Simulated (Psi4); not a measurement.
# C2H3N (SMILES [C-]#[N+]C): wB97X/def2-SVPD

What is the vertical ionisation energy of C2H3N at wB97X/def2-SVPD? 

The calculation is run with Psi4 1.11.

1 further run of the same task is left out (set aside as unsound or not needed).

**Measured values to compare with.**

From NIST CCCBDB, for the gas: dipole moment 3.85 D.

The runs below are set against these values where they give the same quantity.

## (1) The molecule

C2H3N has 6 atoms, charge 0, and is taken as a singlet. As SMILES, `[C-]#[N+]C`. The shape is that of a PBE0-D4/def2-TZVP optimisation.

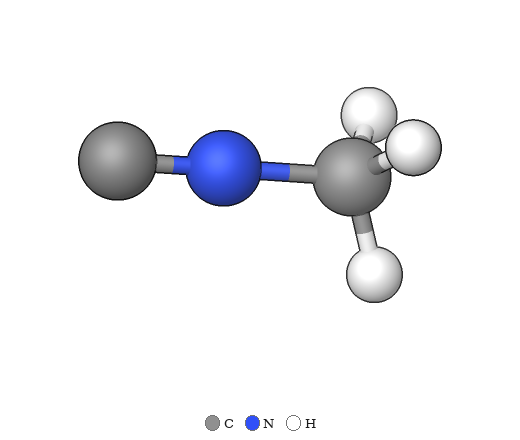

Viewed from a chosen angle; carbon grey, nitrogen blue, hydrogen white.

## (2) A single-point energy at wB97X/def2-SVPD

The input, c2h3n.xyz:

```xyz
6
C2H3N
C      0.799440    -1.723200     0.884040
N      0.355210    -0.765800     0.392860
C     -0.182520     0.393390    -0.201820
H     -1.130780     0.156250    -0.686030
H      0.510850     0.783150    -0.948300
H     -0.352210     1.156210     0.559240
```

The input, run.py:

```python
import psi4

psi4.set_memory(1600000000)
psi4.set_num_threads(1)
psi4.set_output_file('c2h3n.out', False)

with open('c2h3n.xyz') as f:
    atoms = ''.join(f.readlines()[2:])
m = psi4.geometry('0 1\n' + atoms + 'symmetry c1\nno_reorient\nno_com')

psi4.set_options({
    'puream': True,
    'e_convergence': 1e-09,
    'd_convergence': 1e-08,
    'scf_type': 'pk',
    'dft_radial_points': 99,
    'dft_spherical_points': 590,
})

e_tot, wfn = psi4.energy('wb97x/def2-SVPD', molecule=m, return_wfn=True)
psi4.oeprop(wfn, 'QUADRUPOLE', 'MULLIKEN_CHARGES', 'MAYER_INDICES')
print(f'total energy {e_tot:.8f} hartree = {e_tot * 27.211386:.5f} eV')
for k, v in sorted(psi4.core.scalar_variables().items()):
    print(f'{k:45s} {v:18.10f}')
```

Command:

```
python run.py
```

c2h3n.out:

```text
Psi4 1.11 release

   => Loading Basis Set <=

    Name: DEF2-SVPD
    Role: ORBITAL
    Keyword: BASIS

         ---------------------------------------------------------
                                   SCF
                              RKS Reference
                        1 Threads,   1525 MiB Core
         ---------------------------------------------------------

  ==> Geometry <==

    Molecular point group: c1
    Full point group: C1

    Geometry (in Angstrom), charge = 0, multiplicity = 1:

       Center              X                  Y                   Z               Mass
    ------------   -----------------  -----------------  -----------------  -----------------
         C            0.799440000000    -1.723200000000     0.884040000000    12.000000000000
         N            0.355210000000    -0.765800000000     0.392860000000    14.003074004430
         C           -0.182520000000     0.393390000000    -0.201820000000    12.000000000000
         H           -1.130780000000     0.156250000000    -0.686030000000     1.007825032230
         H            0.510850000000     0.783150000000    -0.948300000000     1.007825032230
         H           -0.352210000000     1.156210000000     0.559240000000     1.007825032230

  Running in c1 symmetry.

  Rotational constants: A =      5.29872  B =      0.23631  C =      0.23631 [cm^-1]
  Rotational constants: A = 158851.69849  B =   7084.27568  C =   7084.27172 [MHz]
  Nuclear repulsion =   60.351596915026491

  Charge       = 0
  Multiplicity = 1
  Electrons    = 22
  Nalpha       = 11
  Nbeta        = 11

  ==> Algorithm <==

  SCF Algorithm Type is PK.
  DIIS enabled.
  MOM disabled.
  Fractional occupation disabled.
  Guess Type is SAD.
  Energy threshold   = 1.00e-09
  Density threshold  = 1.00e-08
  Integral threshold = 1.00e-12

  ==> Primary Basis <==

  Basis Set: DEF2-SVPD
    Blend: DEF2-SVPD
    Number of shells: 36
    Number of basis functions: 84
    Number of Cartesian functions: 90
    Spherical Harmonics?: true
    Max angular momentum: 2

  ==> DFT Potential <==

   => LibXC <=

    Version 7.1.2

   => Composite Functional: WB97X <=

    wB97X Hyb-GGA Exchange-Correlation Functional

    Deriv               =              1
    GGA                 =           TRUE
    Meta                =          FALSE

    Exchange Hybrid     =           TRUE
    MP2 Hybrid          =          FALSE

   => Exchange-Correlation Functionals <=

    1.0000   wB97X range-separated functional

   => Exact (HF) Exchange <=

    0.8423            HF,LR [omega = 0.3000]
    0.1577               HF

   => LibXC Density Thresholds  <==

    XC_HYB_GGA_XC_WB97X:  1.00E-14

   => Molecular Quadrature <=

    Radial Scheme          =       TREUTLER
    Pruning Scheme         =           NONE
    Nuclear Scheme         =       TREUTLER

    Blocking Scheme        =         OCTREE
    BS radius alpha        =              1
    Pruning alpha          =              1
    Radial Points          =             99
    Spherical Points       =            590
    Total Points           =         336050
    Total Blocks           =           2436
    Max Points             =            256
    Max Functions          =             84
    Weights Tolerance      =       1.00E-15

  ==> Integral Setup <==

  Using in-core PK algorithm.
   Calculation information:
      Number of atoms:                   6
      Number of AO shells:              36
      Number of primitives:             60
      Number of atomic orbitals:        90
      Number of basis functions:        84

      Integral cutoff                 1.00e-12
      Number of threads:                 1

  Performing in-core PK
  Using 19122705 doubles for integral storage.
  We computed 221288 shell quartets total.
  Whereas there are 222111 unique shell quartets.

  Computing range-separated integrals for PK
  We computed 221288 wK shell quartets total.
  Whereas there are 222111 wK unique shell quartets.

  ==> DiskJK: Disk-Based J/K Matrices <==

    J tasked:                  Yes
    K tasked:                  Yes
    wK tasked:                 Yes
    Omega:               3.000E-01
    Memory [MiB]:              379
    Schwarz Cutoff:          1E-12

  Cached 50.0% of DFT collocation blocks in 0.393 [GiB].

  Minimum eigenvalue in the overlap matrix is 2.9241010844E-04.
  Reciprocal condition number of the overlap matrix is 3.5912164392E-05.
    Using symmetric orthogonalization.

  ==> Pre-Iterations <==

  SCF Guess: Superposition of Atomic Densities via on-the-fly atomic UHF (no occupation information).

   -------------------------
    Irrep   Nso     Nmo
   -------------------------
     A         84      84
   -------------------------
    Total      84      84
   -------------------------

  ==> Iterations <==

                        Total Energy        Delta E     RMS |[F,P]|

   @RKS iter SAD:  -131.82757667120134   -1.31828e+02   0.00000e+00
   @RKS iter   1:  -132.52380553852174   -6.96229e-01   3.92531e-03 ADIIS/DIIS
   @RKS iter   2:  -132.57237828733309   -4.85727e-02   1.96583e-03 ADIIS/DIIS
   @RKS iter   3:  -132.58399556770939   -1.16173e-02   6.56970e-04 ADIIS/DIIS
   @RKS iter   4:  -132.58523060849870   -1.23504e-03   1.96130e-04 ADIIS/DIIS
   @RKS iter   5:  -132.58538406619135   -1.53458e-04   2.89190e-05 DIIS
   @RKS iter   6:  -132.58538822218782   -4.15600e-06   1.02284e-05 DIIS
   @RKS iter   7:  -132.58538868065969   -4.58472e-07   1.41664e-06 DIIS
   @RKS iter   8:  -132.58538869821851   -1.75588e-08   2.63983e-07 DIIS
   @RKS iter   9:  -132.58538869877663   -5.58117e-10   4.30064e-08 DIIS
   @RKS iter  10:  -132.58538869880371   -2.70859e-11   7.22468e-09 DIIS
  Energy and wave function converged.

  ==> Post-Iterations <==

   Electrons on quadrature grid:
      Ntotal   =   22.0000001061 ; deviation = 1.061e-07

    Orbital Energies [Eh]
    ---------------------

    Doubly Occupied:

       1A    -14.446940     2A    -10.347567     3A    -10.307989
       4A     -1.083322     5A     -0.900791     6A     -0.673298
       7A     -0.596729     8A     -0.596725     9A     -0.450156
      10A     -0.450153    11A     -0.413879

    Virtual:

      12A      0.087898    13A      0.114791    14A      0.114791
      15A      0.164014    16A      0.194911    17A      0.194913
      18A      0.203790    19A      0.216893    20A      0.216894
      21A      0.271747    22A      0.307018    23A      0.307019
      24A      0.336827    25A      0.353423    26A      0.353423
      27A      0.379061    28A      0.405114    29A      0.419873
      30A      0.419873    31A      0.420027    32A      0.439279
      33A      0.439281    34A      0.489195    35A      0.489199
      36A      0.496288    37A      0.538739    38A      0.538742
      39A      0.549467    40A      0.625935    41A      0.676864
      42A      0.676865    43A      0.691922    44A      0.736658
      45A      0.736687    46A      0.832118    47A      0.834995
      48A      0.835026    49A      0.948457    50A      1.022395
      51A      1.022397    52A      1.077535    53A      1.125581
      54A      1.125616    55A      1.146147    56A      1.396202
      57A      1.396209    58A      1.418903    59A      1.609513
      60A      1.649130    61A      1.649152    62A      1.736367
      63A      1.864785    64A      1.939475    65A      1.939477
      66A      2.001916    67A      2.001922    68A      2.091311
      69A      2.091315    70A      2.166662    71A      2.223622
      72A      2.223662    73A      2.369309    74A      2.487514
      75A      2.487540    76A      2.560308    77A      2.560329
      78A      2.744245    79A      2.872817    80A      3.060145
      81A      3.060170    82A      3.214587    83A      3.214603
      84A      3.835125

    Final Occupation by Irrep:
              A
    DOCC [    11 ]
    NA   [    11 ]
    NB   [    11 ]

  @RKS Final Energy:  -132.58538869880371

   => Energetics <=

    Nuclear Repulsion Energy =             60.3515969150264908
    One-Electron Energy =                -296.7131717912172917
    Two-Electron Energy =                 116.7708119644071161
    DFT Exchange-Correlation Energy =     -12.9946257870200288
    Empirical Dispersion Energy =           0.0000000000000000
    VV10 Nonlocal Energy =                  0.0000000000000000
    Total Energy =                       -132.5853886988037118

Computation Completed

Properties will be evaluated at   0.000000,   0.000000,   0.000000 [a0]

Properties computed using the SCF density matrix

 Multipole Moments:

 ------------------------------------------------------------------------------------
     Multipole            Electronic (a.u.)      Nuclear  (a.u.)        Total (a.u.)
 ------------------------------------------------------------------------------------

 L = 1.  Multiply by 2.5417464519 to convert [e a0] to [Debye]
 Dipole X            :        -10.4395339            9.8565280           -0.5830059
 Dipole Y            :         22.5044896          -21.2477971            1.2566925
 Dipole Z            :        -11.5451165           10.9004127           -0.6447038
 Magnitude           :                                                    1.5280101

 ------------------------------------------------------------------------------------

	total time  =          7 seconds =       0.12 minutes

Properties will be evaluated at   0.000000,   0.000000,   0.000000 [a0]
OEProp: No title given, name of density matrix used for the following properties is 'SCF density'

 Multipole Moments:

 ------------------------------------------------------------------------------------
     Multipole            Electronic (a.u.)      Nuclear  (a.u.)        Total (a.u.)
 ------------------------------------------------------------------------------------

 L = 1.  Multiply by 2.5417464519 to convert [e a0] to [Debye]
 Dipole X            :        -10.4395339            9.8565280           -0.5830059
 Dipole Y            :         22.5044896          -21.2477971            1.2566925
 Dipole Z            :        -11.5451165           10.9004127           -0.6447038
 Magnitude           :                                                    1.5280101

 L = 2.  Multiply by 1.3450342976 to convert [e a0^2] to [Debye ang]
 Quadrupole XX       :        -37.7496252           23.5026389          -14.2469862
 Quadrupole XY       :         40.5851715          -38.5116450            2.0735265
 Quadrupole XZ       :        -20.8210575           19.7573210           -1.0637364
 Quadrupole YY       :       -106.4052854           88.6507938          -17.7544915
 Quadrupole YZ       :         44.8809484          -42.5879833            2.2929651
 Quadrupole ZZ       :        -41.9463394           27.4849879          -14.4613515
 Traceless XX        :         24.2841248          -23.0435013            1.2406235
 Traceless YY        :        -44.3715354           42.1046536           -2.2668818
 Traceless ZZ        :         20.0874106          -19.0611523            1.0262582

 ------------------------------------------------------------------------------------
  Mulliken Charges: (a.u.)
   Center  Symbol    Alpha    Beta     Spin     Total
       1     C     3.26626  3.26626  0.00000 -0.53251
       2     N     3.45322  3.45322  0.00000  0.09356
       3     C     2.65922  2.65922  0.00000  0.68157
       4     H     0.54044  0.54044  0.00000 -0.08088
       5     H     0.54043  0.54043  0.00000 -0.08087
       6     H     0.54044  0.54044  0.00000 -0.08087

   Total alpha = 11.00000, Total beta = 11.00000, Total charge =  0.00000

  Mayer Bond Indices:

  Irrep: 1 Size: 6 x 6

                 1                   2                   3                   4                   5

    1     0.00000000000000     2.08591127021353     0.12008567346579     0.01563327970644     0.01564157345148
    2     2.08591127021353     0.00000000000000     1.11095393739018     0.11680873187200     0.11680429929849
    3     0.12008567346579     1.11095393739018     0.00000000000000     0.90364219614120     0.90364969173321
    4     0.01563327970644     0.11680873187200     0.90364219614120     0.00000000000000     0.02255933138827
    5     0.01564157345148     0.11680429929849     0.90364969173321     0.02255933138827     0.00000000000000
    6     0.01563791018044     0.11680589638585     0.90364205233861     0.02254823923964     0.02256256767750

                 6

    1     0.01563791018044
    2     0.11680589638585
    3     0.90364205233861
    4     0.02254823923964
    5     0.02256256767750
    6     0.00000000000000

  Atomic Valences:

 #  #
 Irrep: 1
      1:    2.252909707017675
      2:    3.547284135160043
      3:    3.941973551068993
      4:    1.081191778347547
      5:    1.081217463548935
      6:    1.081196665822045
```

On the terminal:

```text
total energy -132.58538870 hartree = -3607.83219 eV
CURRENT ENERGY                                   -132.5853886988
CURRENT REFERENCE ENERGY                         -132.5853886988
DD SOLVATION ENERGY                                 0.0000000000
DFT FUNCTIONAL TOTAL ENERGY                      -132.5853886988
DFT TOTAL ENERGY                                 -132.5853886988
DFT VV10 ENERGY                                     0.0000000000
DFT XC ENERGY                                     -12.9946257870
GRID ELECTRONS ALPHA                               11.0000000530
GRID ELECTRONS BETA                                11.0000000530
GRID ELECTRONS TOTAL                               22.0000001061
NUCLEAR REPULSION ENERGY                           60.3515969150
ONE-ELECTRON ENERGY                              -296.7131717912
PCM POLARIZATION ENERGY                             0.0000000000
PE ENERGY                                           0.0000000000
SCF ITERATION ENERGY                             -132.5853886988
SCF ITERATIONS                                     10.0000000000
SCF TOTAL ENERGY                                 -132.5853886988
TWO-ELECTRON ENERGY                               116.7708119644
XC GRID RADIAL POINTS                              99.0000000000
XC GRID SPHERICAL POINTS                          590.0000000000
XC GRID TOTAL POINTS                           336050.0000000000
```

Wall time 8.1 s (1 thread of AMD EPYC 9R45 (Zen 5), shared host); peak memory 0.77 GiB.

(Part 1 of 2 ends here.)
